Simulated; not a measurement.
# k-point convergence of GW for HfSiO4 (Hafnon)

Wanted: mesh convergence of the gap correction in HfSiO4 (Hafnon).

Program: an electronic-structure code. Level of theory: G0W0 on PBE, plane waves, PAW; PAW set soft_1. Results are calculated unless marked as measured.

**1. The starting structure**

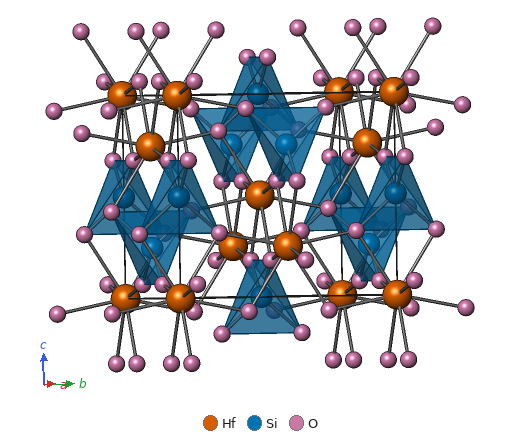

The cell as given, slightly off an axis (hafnium orange, silicon blue, oxygen pink). This picture shows the conventional cell, with its axes. Some periodic images of atoms are drawn too.

The cell and positions come from the Crystallography Open Database and are kept as given unless a step says otherwise. Spin-orbit coupling is left out unless a step names it.

**2. The 2×2×2 mesh**

Now the one-shot GW correction: screening in the RPA, then the self-energy of the levels asked for. This step takes PAW set soft_1 files.

input.yaml reads:

```yaml
crystal:
  lattice:
    - [-3.28625, 3.28625, 2.9816]
    - [3.28625, -3.28625, 2.9816]
    - [3.28625, 3.28625, -2.9816]
  atoms:
    - { symbol: Hf, position: [0.75, 0.25, 0.5] }
    - { symbol: Hf, position: [0.0, 0.0, 0.0] }
    - { symbol: Si, position: [0.25, 0.75, 0.5] }
    - { symbol: Si, position: [0.5, 0.5, 0.0] }
    - { symbol: O, position: [0.1353, 0.3198, 0.8155] }
    - { symbol: O, position: [0.0698, 0.7543, 0.6845] }
    - { symbol: O, position: [0.5043, 0.3198, 0.1845] }
    - { symbol: O, position: [0.0698, 0.3853, 0.3155] }
    - { symbol: O, position: [0.6147, 0.9302, 0.6845] }
    - { symbol: O, position: [0.6802, 0.8647, 0.1845] }
    - { symbol: O, position: [0.2457, 0.9302, 0.3155] }
    - { symbol: O, position: [0.6802, 0.4957, 0.8155] }
kpoints:
  mp_grid: { grid: [2, 2, 2] }
hamiltonian:
  xc: pbe
  pseudopotentials: { kind: paw, paw: { folder: soft_1 } }
scf:
  occupations: { method: fixed }
gw:
  n_empty_bands: 292
  ecut_chi: 100
  qp_bands: [v4, c4]
  qp_kpoints: band_edges
  screening: { model: contour_deformation }
```

Started as:

```
$ dft run input.yaml --threads 3 --pin off --max-ram 92160MiB --backend cuda --events-out ev --progress --plain --runs-dir out --devices 1 --max-vram 13GiB
```

Numbers of over 12 decimals in the logs are rounded to 6 here.

Output:

```text
GPUs: using 1 of 1 available (devices: 1).
Engine: dft, x86_64-unknown-linux-gnu
Pseudopotentials: kind: paw
Pseudopotential: Hf, paw, valence charge 26, recommended cutoff 420 eV (normal), soft_1/Hf.paw
Pseudopotential: Si, paw, valence charge 4, recommended cutoff 420 eV (normal), soft_1/Si.paw
Pseudopotential: O, paw, valence charge 6, recommended cutoff 420 eV (normal), soft_1/O.paw
Functional definition: PBE
  parameter kappa = 0.804
  parameter beta = 0.066725
  exchange = pbe_x(kappa = kappa, mu = beta*pi^2/3)
  correlation = pbe_c(beta = beta)
concurrent solve slots: 2 of 3 are kept, ahead of what memory takes: no pass of the eigensolver takes more rounds on 2
device memory: the entry about to start is reckoned to put 2.3 GiB on a device that reports 61.8 GiB free (of which the cap on the GPU budget leaves the run 13.0 GiB)
GPU FFT provider: cuFFT
GPU libraries: cuBLAS 13.8.2, cuFFT 12.4.0, cuSOLVER 12.3.4
Crystal: 12 atoms, lattice volume = 128.798 Å³
Basis set: ecut = 420 eV, 2513 PW (Γ)
Bands: 66, of which v1, the nominal top of the filled ones, is band 54 counted from 1 (53 counted from 0)
Symmetry: 16 space group operations
Space group: I41/amd (ITA 141), of the structure as read, at distance tolerance 5.1e-5 Å
k-points: 4 of 8
Non-local potential: Hf, projectors of the file, l = 0: 3, l = 1: 2, l = 2: 2, l = 3: 3
Non-local potential: Si, projectors of the file, l = 0: 2, l = 1: 2, l = 2: 1
Non-local potential: O, projectors of the file, l = 0: 2, l = 1: 2, l = 2: 1
PAW form: soft (Blöchl's): semilocal exchange-correlation on the pseudo side does not see the compensation charge
PAW one-centre angular grid: Hf, 590 points (default); XC on 64 Gauss nodes
PAW one-centre angular grid: Si, 110 points (default); XC on 64 Gauss nodes
PAW one-centre angular grid: O, 110 points (default); XC on 64 Gauss nodes
Initial density: superposition of atomic densities (chi_scale 0.1, normalization cell, long waves kept (reshape's long-wave potential 0.03 eV rms))
Initial wavefunctions: pseudopotential atomic-orbital guess
GPU buffer pool allocated for 64000 grid points (all kernels)
GPU transforms: local potential and band sums: pruned to the plane-wave sphere, on 40×40×40
Functional: x = pbe(κ = 0.804, μ = 0.219515), c = pbe(β = 0.066725)
SCF iter   1: F=—  HF=-37280.905641 eV  |F-HF|=—  |Δ(HF+E_count)|=         —  Δρ=1.12e-1  dr2=2.33e1  ethr=3.10e-3  ⟨swp⟩=5.0  Hψ=892  notcnv=0  defer=37
preconditioner: auto → Resta (q_TF=auto, 2.649 Å⁻¹)  ε∞=4.8  [insulator: Δε(μ)=3.513 eV  Ē_g=16.016 eV  n_scr=42 (ndim 8)  ℏωp=31.4 eV  f_vac=0.000  ε∞_Penn≈4.8]
SCF iter   2: F=—  HF=-37274.895479 eV  |F-HF|=—  |Δ(HF+E_count)|=    6.01e0  Δρ=5.11e-2  dr2=4.51e0  ethr=3.10e-3  ⟨swp⟩=3.0  Hψ=555  notcnv=0  defer=38
SCF iter   3: F=—  HF=-37273.656102 eV  |F-HF|=—  |Δ(HF+E_count)|=    1.24e0  Δρ=2.45e-2  dr2=6.91e-1  ethr=3.10e-3  ⟨swp⟩=2.5  Hψ=443  notcnv=0  defer=36
SCF iter   4: F=—  HF=-37273.277108 eV  |F-HF|=—  |Δ(HF+E_count)|=   3.79e-1  Δρ=1.07e-2  dr2=9.87e-2  ethr=6.40e-4  ⟨swp⟩=2.8  Hψ=493  notcnv=0  defer=38
SCF iter   5: F=—  HF=-37273.336047 eV  |F-HF|=—  |Δ(HF+E_count)|=   5.89e-2  Δρ=2.40e-3  dr2=8.40e-3  ethr=9.14e-5  ⟨swp⟩=2.0  Hψ=512  notcnv=0  defer=40
SCF iter   6: F=—  HF=-37273.338036 eV  |F-HF|=—  |Δ(HF+E_count)|=   1.99e-3  Δρ=1.68e-3  dr2=2.19e-3  ethr=7.78e-6  ⟨swp⟩=2.0  Hψ=432  notcnv=0  defer=40
SCF iter   7: F=—  HF=-37273.337695 eV  |F-HF|=—  |Δ(HF+E_count)|=   3.41e-4  Δρ=5.95e-4  dr2=4.68e-4  ethr=2.03e-6  ⟨swp⟩=2.0  Hψ=464  notcnv=0  defer=40
SCF iter   8: F=—  HF=-37273.338192 eV  |F-HF|=—  |Δ(HF+E_count)|=   4.97e-4  Δρ=9.92e-5  dr2=1.28e-5  ethr=4.34e-7  ⟨swp⟩=2.0  Hψ=460  notcnv=0  defer=35
SCF iter   9: F=—  HF=-37273.338207 eV  |F-HF|=—  |Δ(HF+E_count)|=   1.42e-5  Δρ=3.24e-5  dr2=1.39e-6  ethr=1.18e-8  ⟨swp⟩=2.0  Hψ=467  notcnv=0  defer=24
[...]
NSCF: frozen V_eff on 4 k-points
[...]
concurrent solve slots: 2 of 3 are kept, ahead of what memory takes: no pass of the eigensolver takes more rounds on 2
device memory: the entry about to start is reckoned to put 2.9 GiB on a device that reports 64.9 GiB free (of which the cap on the GPU budget leaves the run 13.0 GiB)
NSCF: frozen V_eff on 4 k-points
G₀W₀ screening: q 1/4
[... further progress lines ...]
device memory: the entry about to start is reckoned to put 1.0 GiB on a device that reports 61.4 GiB free (of which the cap on the GPU budget leaves the run 13.0 GiB)
NSCF: frozen V_eff on 1 k-points
device memory: the entry about to start is reckoned to put 1.0 GiB on a device that reports 63.3 GiB free (of which the cap on the GPU budget leaves the run 13.0 GiB)
NSCF: frozen V_eff on 1 k-points
SCF converged after 10 iterations
Free energy (F): -37273.338207 eV
Harris-Foulkes:  -37273.338207 eV  (|F-HF|=9.81e-9)
Internal energy: -37273.338207 eV  (E = F + TS)
E sigma→0 (E₀):  -37273.338207 eV
Fermi energy:    9.447981 eV
--- Per-component energies (eV) ---
  E_band       = -274.416460
  E_kinetic    = 2265.784846
  E_local      = -18426.500889  (includes V_loc(G=0)·N_el)
  E_nonlocal   = 593.369253
  E_hartree    = 8558.231320
  E_xc         = -1223.075860
  E_vxc        = -1342.045932  (∫ρ·V_xc dr)
  E_paw        = -17729.741760  (= ΣΔE_a)
  E_vpaw       = -481.484217  (= ΣTr[D̂ρ^β])
  E_aug_tail   = 0.006532  (compensation charges beyond the density's cutoff)
  E_ewald      = -11311.411650
  E_smearing   = -0.000000  (= −TS)
  E_closure    = -0.000000  (closes the sum)
  Σ components = -37273.338207   (vs F -37273.338207, Δ=0.00e0)
--- Band table (eV) ---
  k-point 0: bands = [... 50 lower, 8.8864, 8.8864, 8.9022, 9.4480, 15.2871, 15.5592, 15.7036, 15.7415, ... 8 higher]
  k-point 1: bands = [... 50 lower, 8.5393, 8.5393, 8.8629, 8.8629, 14.9136, 14.9136, 16.0280, 16.0280, ... 8 higher]
  k-point 2: bands = [... 50 lower, 8.5189, 8.6281, 9.1884, 9.2624, 15.1682, 15.3194, 16.0806, 16.2558, ... 8 higher]
  k-point 3: bands = [... 50 lower, 8.3669, 8.3669, 8.5864, 8.5864, 15.7485, 15.7485, 16.1386, 16.1386, ... 8 higher]
--- G₀W₀: contour deformation, 6 samples at zero and on the imaginary axis and 1 off it, 8 q-points, 292 empty bands' worth ---
  eigenvalues of the whole cell's RPA ε∞ on this k-mesh (on a slab, of 1 + 4πα/V) = 3.7866, 3.7866, 4.0164; static W/v taken at q = 0 is 0.258890
  bands read: the sum over 346 bands ends inside a degenerate multiplet in 1 slot, whose members it reads at an even weight; the widest, k=0: bands 346 to 347 (counted from 1) at 1/2 each
  gw.qp_kpoints: band_edges: 4 of 4 stored k-points solved, in 1 pass; an edge of the gap read off the rows below is read off those points alone
    ik  band        ε_KS         Σx   Σc(E_QP)       V_xc       Z   E_QP_lin       E_QP  E_QP is
     0    51      8.8864   -27.0737     4.7230   -21.5032  0.7846     8.0319     8.0390  root
     0    52      8.8864   -27.0737     4.7230   -21.5032  0.7846     8.0319     8.0390  root
     0    53      8.9022   -26.4395     4.9784   -20.5249  0.7755     7.9561     7.9660  root
     0    54      9.4480   -26.6973     4.8995   -20.9480  0.7782     8.5905     8.5981  root
     0    55     15.2871   -11.8562    -5.0356   -18.1552  0.8132    16.5670    16.5504  root
     0    56     15.5592   -12.1604    -4.7345   -18.1753  0.8112    16.8562    16.8396  root
     0    57     15.7036    -9.1499    -4.2539   -14.3312  0.8368    16.6371    16.6310  root
     0    58     15.7415   -12.5503    -4.8317   -18.6888  0.8190    17.0642    17.0482  root
     1    51      8.5393   -26.0596     4.8373   -20.2571  0.7778     7.5636     7.5741  root
     1    52      8.5393   -26.0596     4.8373   -20.2571  0.7778     7.5636     7.5741  root
     1    53      8.8629   -26.3018     4.8875   -20.4688  0.7775     7.9075     7.9174  root
     1    54      8.8629   -26.3018     4.8875   -20.4688  0.7775     7.9075     7.9174  root
     1    55     14.9136   -10.9067    -4.7043   -16.7514  0.8219    16.0657    16.0539  root
     1    56     14.9136   -10.9067    -4.7043   -16.7514  0.8219    16.0657    16.0539  root
[...]
3    54      8.5864   -26.8932     4.7146   -21.2878  0.7852     7.6877     7.6957  root
     3    55     15.7485   -13.1249    -4.6907   -19.1597  0.8062    17.1116    17.0926  root
     3    56     15.7485   -13.1249    -4.6907   -19.1597  0.8062    17.1116    17.0926  root
     3    57     16.1386   -12.3192    -4.6606   -18.3144  0.8245    17.4885    17.4732  root
     3    58     16.1386   -12.3192    -4.6606   -18.3144  0.8245    17.4885    17.4732  root
```

Elapsed: 13 s, on 1 × NVIDIA H100 80GB HBM3 (shared by 6 runs) with 3 threads of AMD EPYC 7R13 (Zen 3), shared host; peak memory 1.2 GiB; 8 s of CPU time.

Numbers from this step:

| Item | Value |
| --- | --- |
| bands summed | 346 |
| RPA ε∞ on this mesh (eigenvalues) | 3.787, 3.787, 4.016 |
| plane waves in the screening matrix | 297 |
| q-points in the mesh | 8 |
| G0W0 gap on the mesh | 7.456 eV |
| k of the valence top | 0, 0, 0 |
| k of the conduction bottom | 0, 0, -0.5 |
| starting gap on the mesh | 5.466 eV |
| Z at the valence top | 0.7782 |
| Z at the conduction bottom | 0.8219 |
| least direct G0W0 gap on the computed points | 7.949 eV |

The gap on the mesh goes from 5.47 eV to 7.46 eV, a correction of +1.99 eV. Between the two edge states, bare exchange in place of the xc potential would open the gap by 11.59 eV, and correlation takes back 9.60 eV.

**3. The 4×4×4 mesh**

Only the mesh changes. It samples the long-range screening, which converges on its own terms.

input.yaml: that of step 2 with these lines changed.

```diff
@@ -19,3 +19,3 @@
 kpoints:
-  mp_grid: { grid: [2, 2, 2] }
+  mp_grid: { grid: [4, 4, 4] }
 hamiltonian:
```

Output:

```text
GPUs: using 1 of 1 available (devices: 1).
[...]
GPU FFT provider: cuFFT
GPU libraries: cuBLAS 13.8.2, cuFFT 12.4.0, cuSOLVER 12.3.4
Crystal: 12 atoms, lattice volume = 128.798 Å³
Basis set: ecut = 420 eV, 2513 PW (Γ)
Bands: 66, of which v1, the nominal top of the filled ones, is band 54 counted from 1 (53 counted from 0)
Symmetry: 16 space group operations
[...]
k-points: 13 of 64
[...]
GPU buffer pool allocated for 64000 grid points (all kernels)
[...]
SCF iter   1: F=—  HF=-37280.946679 eV  |F-HF|=—  |Δ(HF+E_count)|=         —  Δρ=1.11e-1  dr2=2.33e1  ethr=3.10e-3  ⟨swp⟩=5.0  Hψ=3021  notcnv=0  defer=119
[...]
SCF iter  10: F=-37273.374948 eV  HF=-37273.374948 eV  |F-HF|=8.11e-9  |Δ(HF+E_count)|=   5.87e-8  Δρ=3.50e-6  dr2=1.76e-8  ethr=9.26e-11  ⟨swp⟩=10.5  Hψ=4191  notcnv=0
SCF 1 converged in 10 iterations: F = -37273.374948 eV  dr2 = 1.76e-8
[...]
0    51      8.8815   -26.9861     4.6416   -21.5041  0.7864     8.0343     8.0411  root
     0    52      8.8815   -26.9861     4.6416   -21.5041  0.7864     8.0343     8.0411  root
     0    53      8.8968   -26.3592     4.9014   -20.5255  0.7769     7.9549     7.9646  root
     0    54      9.4424   -26.6162     4.8235   -20.9482  0.7797     8.5906     8.5979  root
     0    55     15.2888   -11.9095    -4.9771   -18.1549  0.8144    16.5737    16.5572  root
     0    56     15.5598   -12.2088    -4.6780   -18.1749  0.8124    16.8646    16.8479  root
     0    57     15.7007    -9.2791    -4.1234   -14.3323  0.8405    16.6362    16.6305  root
     0    58     15.7424   -12.6111    -4.7626   -18.6868  0.8207    17.0712    17.0554  root
[...]
11    55     15.3171   -11.9958    -4.6026   -17.8378  0.8164    16.5709    16.5565  root
    11    56     15.3171   -11.9958    -4.6026   -17.8378  0.8164    16.5709    16.5565  root
    11    57     16.1319   -12.3724    -4.8516   -18.5535  0.8189    17.4783    17.4615  root
    11    58     16.1319   -12.3724    -4.8516   -18.5535  0.8189    17.4783    17.4615  root
[key lines of the parts left out:]
SCF converged after 10 iterations
Free energy (F): -37273.374948 eV
Fermi energy:    9.442400 eV
```

Run time: 31 s. Hardware: 1 × NVIDIA H100 80GB HBM3 (shared by 6 runs) with 3 threads; peak memory 1.5 GiB; 42 s of CPU time.

This step gave:

```yaml
bands_summed: 346
rpa_eps_infinity_on_this_mesh_eigenvalues: 3.723, 3.723, 3.942
plane_waves_in_the_screening_matrix: 297
q_points_in_the_mesh: 64
g0w0_gap_on_the_mesh: 7.462 eV
k_of_the_valence_top: 0, 0, 0
k_of_the_conduction_bottom: 0, 0, -0.5
starting_gap_on_the_mesh: 5.472 eV
z_at_the_valence_top: 0.7797
z_at_the_conduction_bottom: 0.8239
least_direct_g0w0_gap_on_the_computed_points: 7.958 eV
```

Against the run with 2×2×2 mesh, 292 empty bands, screening to 100 eV, PAW set soft_1 files, the gap moves by +0.006 eV.

**4. The 6×6×6 mesh**

input.yaml: that of step 3 with these lines changed.

```diff
@@ -19,3 +19,3 @@
 kpoints:
-  mp_grid: { grid: [4, 4, 4] }
+  mp_grid: { grid: [6, 6, 6] }
 hamiltonian:
```

Output:

```text
GPUs: using 1 of 1 available (devices: 1).
[...]
GPU FFT provider: cuFFT
GPU libraries: cuBLAS 13.8.2, cuFFT 12.4.0, cuSOLVER 12.3.4
Crystal: 12 atoms, lattice volume = 128.798 Å³
Basis set: ecut = 420 eV, 2513 PW (Γ)
Bands: 66, of which v1, the nominal top of the filled ones, is band 54 counted from 1 (53 counted from 0)
Symmetry: 16 space group operations
[...]
k-points: 30 of 216
[...]
0    58     15.7424   -12.6173    -4.7564   -18.6868  0.8209    17.0711    17.0554  root
[...]
29    55     15.7490   -13.1411    -4.6627   -19.1576  0.8068    17.1220    17.1026  root
    29    56     15.7490   -13.1411    -4.6627   -19.1576  0.8068    17.1220    17.1026  root
    29    57     16.1382   -12.4056    -4.5667   -18.3118  0.8270    17.4925    17.4777  root
    29    58     16.1382   -12.4056    -4.5667   -18.3118  0.8270    17.4925    17.4777  root
[key lines of the parts left out:]
SCF converged after 10 iterations
Free energy (F): -37273.374915 eV
Fermi energy:    9.442387 eV
```

It took 4.2 min on 1 × NVIDIA H100 80GB HBM3 (shared by 6 runs) with 3 threads; peak memory 2.2 GiB.

Numbers from this step:

```
bands summed                                 : 346
RPA ε∞ on this mesh (eigenvalues)            : 3.723, 3.723, 3.942
plane waves in the screening matrix          : 297
G0W0 gap on the mesh                         : 7.462 eV
k of the valence top                         : 0, 0, 0
k of the conduction bottom                   : 0, 0, -0.5
starting gap on the mesh                     : 5.467 eV
least direct G0W0 gap on the computed points : 7.907 eV
```

Against the run with 4×4×4 mesh, 292 empty bands, screening to 100 eV, PAW set soft_1 files, the gap moves by −0.0001 eV.

**5. The meshes together**

Times are wall times on 1 × NVIDIA H100 80GB HBM3 (shared by 6 runs) with 3 threads of AMD EPYC 7R13 (Zen 3), shared host, good to a factor of about two.

| mesh | points | irreducible | start (eV) | G0W0 (eV) | shift (eV) | RPA ε∞ (mean) | time |
| --- | --- | --- | --- | --- | --- | --- | --- |
| 2×2×2 | 8 | 4 | 5.466 | 7.456 | +1.990 | 3.86 | 13 s |
| 4×4×4 | 64 | 13 | 5.472 | 7.462 | +1.990 | 3.80 | 31 s |
| 6×6×6 | 216 | 30 | 5.467 | 7.462 | +1.995 | 3.80 | 4.2 min |

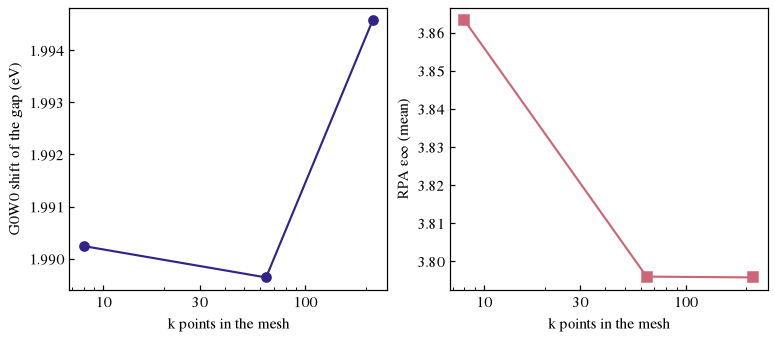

Shift and screening against the mesh.

**6. Results**

```
2×2×2    : 7.456 eV (shift +1.990)
4×4×4    : 7.462 eV (shift +1.990)
6×6×6    : 7.462 eV (shift +1.995)
settings : PBE start, 292 empty bands, 100 eV
```

The shift is +1.99 eV on 2×2×2 and +1.99 eV on 6×6×6; the last step moves it by +0.005 eV. The RPA ε∞ (mean) ranges from 3.80 to 3.86 and ends at 3.80. From 8 to 216 points the time grows 20-fold. Bands and cutoff are modest here, so the values stand off the basis limit. The many-body steps are scalar-relativistic: spin-orbit coupling is not in them.

[Paths, hosts, dates, memory and timing lines, banners, echoed tables and standing remarks are left out of the program output.]

[Logs are printed without paths, hosts, clocks, repeated set-up lines and the standing remarks that a program may print on its own settings, such as how far it seeks lower states.]

[Runs of the session that timed out or met a known fault of the program may be left out.]

[Cells called generated may have been cut or substituted from an entry of the Crystallography Open Database or the Materials Project.]

[Hosts, paths, dates, database ids (printed as entryN), source tags and the programs' standing remarks are cut or masked in the printed files.]
